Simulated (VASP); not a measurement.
# Bands of CdS along high-symmetry lines by LDA, PBE and r²SCAN

Greenockite (CdS), hexagonal, space group P6₃mc (No. 186); a = 4.136 Å and c = 6.713 Å. The same cell and path were run with LDA, PBE and r²SCAN in VASP. Each set has its zero at its own valence-band top.

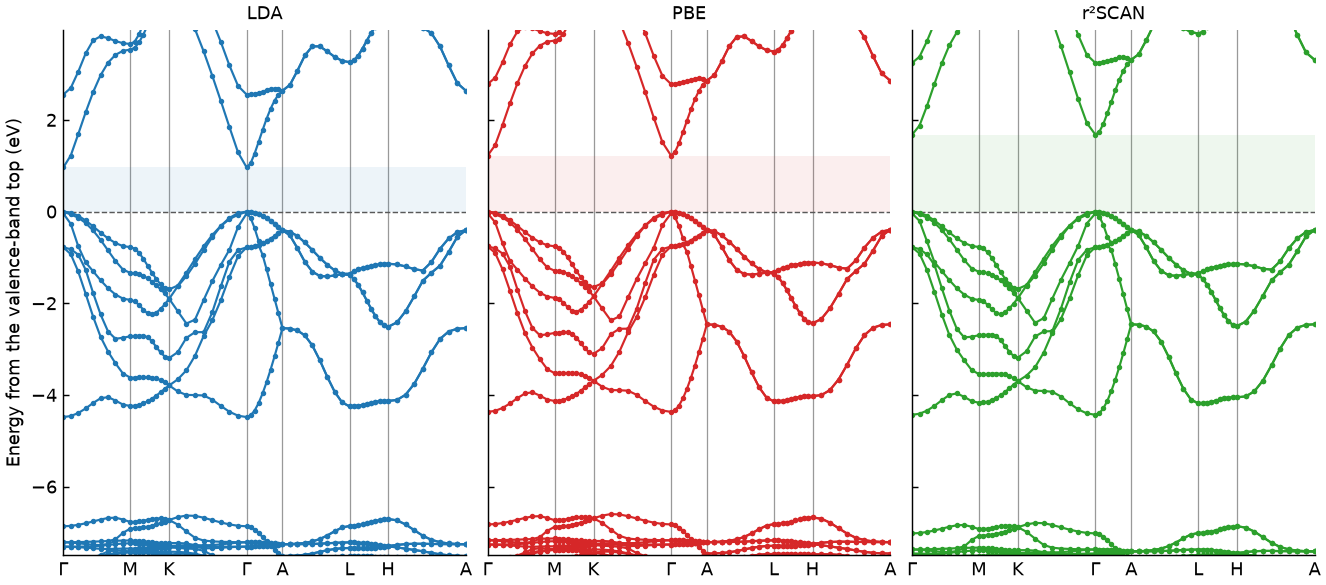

| functional | gap on the path (eV) | smallest vertical gap (eV) | valence top | conduction bottom |
| --- | --- | --- | --- | --- |
| LDA | 0.96 | 0.96 | Γ | Γ |
| PBE | 1.22 | 1.22 | Γ | Γ |
| r²SCAN | 1.68 | 1.68 | Γ | Γ |

r²SCAN gives the widest gap on this path, 1.68 eV, and LDA the narrowest, 0.96 eV: 0.72 eV apart. Both band edges stay at the same points. Spin–orbit coupling isn't included.

Unless a measurement is named, the values are calculated.

Measured cost of the runs behind these results (VASP, SCF and bands, CdS, 4 atoms, k-mesh 6×6×4, cutoff 350 eV), all on 8 MPI ranks of Intel Xeon Platinum 8488C (Sapphire Rapids), shared host:

| level | wall time |
| --- | --- |
| LDA | 28 s |
| PBE | 30 s |
| r2SCAN | 85 s |
